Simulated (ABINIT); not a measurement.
# SnS2 (Berndtite-2T): G0W0 with ABINIT, start to end, part 3 of 3

Wanted: ground state, empty states, screening and self-energy for SnS2 (Berndtite-2T).

ABINIT 10.8.3; PBE and many-body steps on it, plane waves. Known limits of the many-body steps: not at the basis limit; no spin-orbit coupling; coarse k mesh.

So far. Step 3 (Bands along the symmetry lines): The gap is 1.418 eV, −0.043 eV from the run before at this level. Step 4 (Empty states on the mesh, 3×3×2 mesh, 211 bands): On this mesh the gap is 1.903 eV. The earlier step found 1.461 eV, so this mesh misses an edge.

The database entry behind the starting cell differs from later determinations by our own check (c about 0.5 % short), so it need not match the best structure at ambient conditions.

## Step 5: Screening, 3×3×2 mesh, 193 bands, screening to 163.3 eV

The RPA dielectric matrix is built and inverted for each q.

This step: RPA screening on PBE, plane waves, norm-conserving pseudopotentials.

The input, run.abi:

```
acell 3*1.0 Angstrom
rprim 
  3.639000000016 -0.000000000004 0.000000000000
  -1.819500000005 3.151466444388 0.000000000000
  0.000000000000 0.000000000000 5.868000000000
ntypat 2
znucl 50 16
natom 3
typat 1 2 2
xred 
  0.000000000000 0.000000000000 0.000000000000
  0.333333333333 0.666666666667 0.250000000000
  0.666666666667 0.333333333333 0.750000000000
pp_dirpath "pseudos"
pseudos "Sn.upf, S.upf"
ecut 38
ngkpt 3 3 2
nshiftk 1
shiftk 0 0 0
kptopt 1
chksymbreak 0
istwfk *1
occopt 1
irdwfk 1
optdriver 3
nband 193
ecuteps 6
inclvkb 2
awtr 1
symchi 1
indata_prefix "in"
outdata_prefix "out"
tmpdata_prefix "tmp"
```

On the command line:

```console
> OMP_NUM_THREADS=1 mpirun -n 4 abinit run.abi > log
```

Numbers of over 12 decimals in the logs are rounded to 6 here.

The program printed:

```text
.Version 10.8.3 of ABINIT. v10.8.2 released Aug 2026.

 Symmetries : space group P-3 m 1 (#164); Bravais hP (primitive hexag.)
[... echo of the input left out ...]
== DATASET  1 ==================================================================
-   mpi_nproc: 4, omp_nthreads: 1 (-1 if OMP is not activated)

--- !DatasetInfo
iteration_state: {dtset: 1, }
dimensions: {natom: 3, nkpt: 6, mband: 193, nsppol: 1, nspinor: 1, nspden: 1, mpw: 5155, }
cutoff_energies: {ecut:  38.0, pawecutdg:  -1.0, }
electrons: {nelect:   3.40000000E+01, charge:   0.00000000E+00, occopt:   1.00000000E+00, tsmear:   1.00000000E-02, }

 SCREENING: Calculation of the susceptibility and dielectric matrices

 Based on a program developped by R.W. Godby, V. Olevano, G. Onida, and L. Reining.
 Incorporated in ABINIT by V. Olevano, G.-M. Rignanese, and M. Torrent.
.Using double precision arithmetic ; gwpc =  8

[... cell and pseudopotentials left out ...]
--------------------------------------------------------------------------------

 ==== K-mesh for the wavefunctions ====
 Number of points in the irreducible wedge :     6
[... list of points left out ...]
 Together with 12 symmetry operations and time-reversal symmetry
 yields    18 points in the full Brillouin Zone.

 ==== Q-mesh for the screening function ====
 Number of points in the irreducible wedge :     6
[... list of points left out ...]
 Together with 12 symmetry operations and time-reversal symmetry
 yields    18 points in the full Brillouin Zone.

 setmesh: FFT mesh size selected  =    24x   24x   45
          total number of points  =        25920

 vcoul_init : cutoff-mode = AUXILIARY_FUNCTION
 q-points for optical limit:   1
     1)      0.000010    0.000020    0.000030

- screening: taking advantage of time-reversal symmetry
- Maximum band index for partially occupied states nbvw = 17
- Remaining bands to be divided among processors   nbcw = 176
- Number of bands treated by each node ~44

 Number of electrons calculated from density =   34.0000; Expected =   34.0000
 average of density, n =  0.074868
 r_s =    1.4719
 omega_plasma =   26.3939 [eV]

 calculating chi0 at frequencies [eV] :
  1    0.000000E+00    0.000000E+00
  2    0.000000E+00    2.639395E+01

--------------------------------------------------------------------------------
  q-point number  1        q = ( 0.000000, 0.000000, 0.000000) [r.l.u.]
--------------------------------------------------------------------------------
[... chi0 elements left out ...]
 For q-point:  0.000010 0.000020 0.000030
  dielectric constant =  11.0371
  dielectric constant without local fields =  12.8446

  Average fulfillment of the sum rule on Im[epsilon] for q-point    1 :     75.16  [%]
[... wings left out ...]
  q-point number  2        q = ( 0.333333, 0.000000, 0.000000) [r.l.u.]
--------------------------------------------------------------------------------
[... chi0 elements left out ...]
  Average fulfillment of the sum rule on Im[epsilon] for q-point    2 :     78.81  [%]

 [... 4 further q-points ...]
```

It took 68 s on 4 MPI ranks of Intel Xeon 6975P-C (Granite Rapids), shared host; peak memory 1.1 GiB.

Numbers from this step:

| Property | Result |
| --- | --- |
| ε∞ with local fields, on this mesh, along the program's q direction | 11.04 |
| the same without local fields | 12.84 |
| plasma frequency | 26.39 eV |
| plane waves in the screening matrix | 313 |

Local fields lower ε∞ by 14 %. On a Γ-centred mesh this coarse the value itself is usually too large, while a short band sum pulls it down.

## Step 6: Self-energy, 3×3×2 mesh, 193 bands, screening to 163.3 eV

The self-energy is evaluated for the states that the input lists, and the levels follow from it, in one-shot runs by the linearised quasiparticle equation.

This step: G0W0 on PBE, plane waves, norm-conserving pseudopotentials.

Changes to run.abi since step 5:

```diff
@@ -24,8 +24,17 @@
 irdwfk 1
-optdriver 3
+optdriver 4
 nband 193
+gwcalctyp 0
+ecutsigx 38
+symsigma 1
+nkptgw 2
+kptgw 
+  0.0000000000 0.0000000000 0.0000000000
+  0.3333333333 0.0000000000 0.5000000000
+bdgw 
+  15 19
+  16 19
 ecuteps 6
-inclvkb 2
-awtr 1
-symchi 1
+irdscr 1
+ppmodel 1
 indata_prefix "in"
```

The program printed:

```text
.Version 10.8.3 of ABINIT. v10.8.2 released Aug 2026.

 Symmetries : space group P-3 m 1 (#164); Bravais hP (primitive hexag.)
[... echo of the input left out ...]
== DATASET  1 ==================================================================
-   mpi_nproc: 4, omp_nthreads: 1 (-1 if OMP is not activated)

--- !DatasetInfo
iteration_state: {dtset: 1, }
dimensions: {natom: 3, nkpt: 6, mband: 193, nsppol: 1, nspinor: 1, nspden: 1, mpw: 5155, }
cutoff_energies: {ecut:  38.0, pawecutdg:  -1.0, }
electrons: {nelect:   3.40000000E+01, charge:   0.00000000E+00, occopt:   1.00000000E+00, tsmear:   1.00000000E-02, }

 SIGMA: Calculation of the GW corrections

 Based on a program developped by R.W. Godby, V. Olevano, G. Onida, and L. Reining.
 Incorporated in ABINIT by V. Olevano, G.-M. Rignanese, and M. Torrent.
.Using double precision arithmetic ; gwpc =  8

[... cell and pseudopotentials left out ...]
--------------------------------------------------------------------------------

 ==== K-mesh for the wavefunctions ====
 Number of points in the irreducible wedge :     6
[... list of points left out ...]
 Together with 12 symmetry operations and time-reversal symmetry
 yields    18 points in the full Brillouin Zone.

 ==== Q-mesh for screening function ====
 Number of points in the irreducible wedge :     6
[... list of points left out ...]
 Together with 12 symmetry operations and time-reversal symmetry
 yields    18 points in the full Brillouin Zone.

 vcoul_init : cutoff-mode = AUXILIARY_FUNCTION
 q-points for optical limit:   1
     1)      0.000010    0.000020    0.000030
 setmesh: FFT mesh size selected  =    36x   36x   64
          total number of points  =        82944

 Number of electrons calculated from density =   34.0000; Expected =   34.0000
 average of density, n =  0.074868
 r_s =    1.4719
 omega_plasma =   26.3939 [eV]

 === KS Band Gaps ===
  >>>> For spin  1
   Minimum direct gap =   1.9668 [eV], located at k-point      :   0.0000  0.0000  0.0000
   Fundamental gap    =   1.9035 [eV], Top of valence bands at :   0.0000  0.0000  0.0000
                                       Bottom of conduction at :   0.3333  0.0000  0.5000
 SIGMA fundamental parameters:
 PLASMON POLE MODEL  1
 number of plane-waves for SigmaX                 5155
 number of plane-waves for SigmaC and W            313
 number of plane-waves for wavefunctions          5155
 number of bands                                   193
 number of independent spin polarizations            1
 number of spinorial components                      1
 number of k-points in IBZ                           6
 number of q-points in IBZ                           6
 number of symmetry operations                      12
 number of k-points in BZ                           18
 number of q-points in BZ                           18
 number of frequencies for dSigma/dE                 9
 frequency step for dSigma/dE [eV]                0.25
 number of omega for Sigma on real axis              0
 max omega for Sigma on real axis  [eV]           0.00
 zcut for avoiding poles [eV]                     0.10

 EPSILON^-1 parameters (SCR file):
 dimension of the eps^-1 matrix on file            313
 dimension of the eps^-1 matrix used               313
 number of plane-waves for wavefunctions          5155
 number of bands                                   193
 number of q-points in IBZ                           6
 number of frequencies                               2
 number of real frequencies                          1
 number of imag frequencies                          1

 matrix elements of self-energy operator (all in [eV])

 Perturbative Calculation

--- !SelfEnergy_ee
iteration_state: {dtset: 1, }
kpoint     : [   0.000,    0.000,    0.000, ]
spin       : 1
KS_gap     :    1.967
QP_gap     :    2.907
Delta_QP_KS:    0.940
data: !SigmaeeData |
     Band     E0 <VxcDFT>   SigX SigC(E0)      Z dSigC/dE  Sig(E)    E-E0       E
       15   4.476 -13.684 -16.341   1.970   0.770  -0.298 -14.213  -0.529   3.946
       16   4.476 -13.684 -16.341   1.970   0.770  -0.298 -14.213  -0.529   3.946
       17   4.862 -13.523 -16.120   1.867   0.772  -0.295 -14.086  -0.563   4.298
       18   6.828 -13.103  -8.858  -3.773   0.797  -0.255 -12.727   0.377   7.205
       19   8.516 -10.943  -6.247  -4.318   0.808  -0.238 -10.638   0.305   8.821

--- !SelfEnergy_ee
iteration_state: {dtset: 1, }
kpoint     : [   0.333,    0.000,    0.500, ]
spin       : 1
KS_gap     :    2.444
QP_gap     :    3.349
Delta_QP_KS:    0.904
data: !SigmaeeData |
     Band     E0 <VxcDFT>   SigX SigC(E0)      Z dSigC/dE  Sig(E)    E-E0       E
       16   3.792 -12.736 -15.637   2.099   0.773  -0.294 -13.355  -0.620   3.172
       17   4.321 -13.384 -16.086   1.982   0.770  -0.298 -13.938  -0.554   3.767
       18   6.765 -12.867  -8.929  -3.497   0.795  -0.258 -12.516   0.350   7.115
       19   9.841 -11.001  -6.263  -4.381   0.804  -0.245 -10.714   0.288  10.129

== END DATASET(S) ==============================================================
================================================================================

 -outvars: echo values of variables after computation  --------
           etotal      0.0000000000E+00
            nband         193
             nkpt           6
          spgroup         164
 [... the other variables as echoed above ...]

 Calculation completed.
```

It took 25 s on 4 MPI ranks; peak memory 1 GiB.

This step gave:

```yaml
g0w0_gap_on_the_points_computed: 2.817 eV
starting_gap_on_the_mesh: 1.903 eV
k_of_the_valence_top: 0, 0, 0
k_of_the_conduction_bottom: 0.3333, 0, 0.5
z_at_the_valence_top: 0.772
z_at_the_conduction_bottom: 0.795
least_direct_g0w0_gap_on_the_computed_points: 2.907 eV
```

The gap on the mesh goes from 1.90 eV to 2.82 eV, a correction of +0.91 eV. The start differs from the 1.46 eV found before because the two sample other k points.

Limits: finite bands, cutoff and mesh; no spin-orbit coupling; coarse k mesh. v1 is the top filled band, c1 the lowest empty one. Levels before and after the correction, in eV, zero at the valence-band top of each column:

|  | conduction bottom | valence top |
| --- | --- | --- |
| Kohn-Sham | 1.90 | 0.00 |
| G0W0 | 2.82 | 0.00 |

|  | level | energy (eV) |
| --- | --- | --- |
| Kohn-Sham | Γ v3-v2 | -0.386 |
| Kohn-Sham | Γ v1 | 0.000 |
| Kohn-Sham | Γ c1 | 1.967 |
| Kohn-Sham | Γ c2 | 3.654 |
| Kohn-Sham | (0.333 0 0.5) v2 | -1.070 |
| Kohn-Sham | (0.333 0 0.5) v1 | -0.541 |
| Kohn-Sham | (0.333 0 0.5) c1 | 1.903 |
| Kohn-Sham | (0.333 0 0.5) c2 | 4.980 |
| G0W0 | Γ v3-v2 | -0.352 |
| G0W0 | Γ v1 | 0.000 |
| G0W0 | Γ c1 | 2.907 |
| G0W0 | Γ c2 | 4.523 |
| G0W0 | (0.333 0 0.5) v2 | -1.126 |
| G0W0 | (0.333 0 0.5) v1 | -0.531 |
| G0W0 | (0.333 0 0.5) c1 | 2.817 |
| G0W0 | (0.333 0 0.5) c2 | 5.831 |

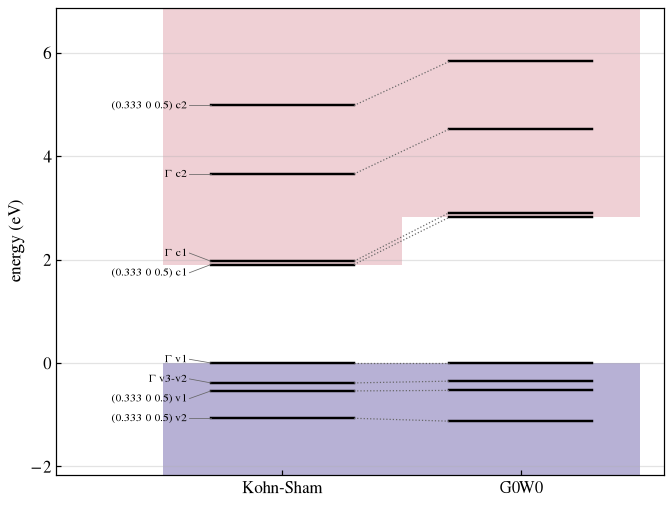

Levels before and after the correction. Shaded: valence and conduction bands.

## Step 7: Where the time went

Times are wall times on 4 MPI ranks of Intel Xeon 6975P-C (Granite Rapids), shared host, good to a factor of about two.

| step | time | share | memory (GiB) |
| --- | --- | --- | --- |
| ground state | 36 s | 11 % | 0.39 |
| bands along the symmetry lines | 45 s | 14 % | 0.44 |
| empty states on the mesh | 2.6 min | 47 % | 0.44 |
| screening | 68 s | 21 % | 1.1 |
| self-energy | 25 s | 8 % | 1.0 |

## Step 8: Summary of results

* PBE gap: 1.42 eV, indirect
* G0W0 gap on the mesh: 2.82 eV
* G0W0 gap over the zone (rigid shift): 2.33 eV
* GW settings: 3×3×2 mesh, 193 bands, screening to 163.3 eV, Godby-Needs plasmon pole
* known limits: not at the basis limit; no spin-orbit coupling; coarse k mesh

**Reading.** G0W0 moves the gap on the mesh from 1.90 eV to 2.82 eV (+0.91 eV), with Z of 0.77 and 0.80 at the edges. The mesh misses the band edges by 0.49 eV in all; a rigid shift gives 2.33 eV for the zone. Local fields lower the RPA ε∞ on this mesh from 12.84 to 11.04; a Γ-centred mesh this coarse tends to raise both, most where the direct gap is narrow, while a short band sum lowers them. Only 2 of the mesh's irreducible points were corrected, so a valley elsewhere could overtake. The dearest step here is «empty states on the mesh». Bands and cutoff are finite, so the gap is not at the basis limit. The miss can reach some tenths of an eV and take either sign; the mesh is an error of its own. In the G0W0 run levels were corrected at 2 k points alone, so a gap called «on the mesh» is the least over those, and an edge elsewhere would be missed. A denser mesh or path gives a starting gap of 1.42 eV: the GW mesh misses a band edge, so its gaps are not the fundamental one. The 3×3×2 mesh is coarse for this cell, which bears on the long-range parts of exchange and screening. The many-body steps are scalar-relativistic: spin-orbit coupling is not in them.

[Paths, hosts, dates, memory and timing lines, banners, echoed tables and standing remarks are left out of the program output.]

[Logs are printed without paths, hosts, clocks, repeated set-up lines and the standing remarks that a program may print on its own settings, such as how far it seeks lower states.]

[Runs of the session that timed out or met a known fault of the program may be left out.]

[Hosts, paths, dates, database ids (printed as entryN), source tags and the programs' standing remarks are cut or masked in the printed files.]

[G0W0 gaps are taken among the corrected bands and points alone; a level outside them can change the order at an edge.]

[Where the unnamed code stands beside ABINIT at settings called matched, ABINIT's density can come from a denser mesh and the files from another edition; pairs whose starting gaps differed by over 0.03 eV were left out, so agreement reads better than it is.]
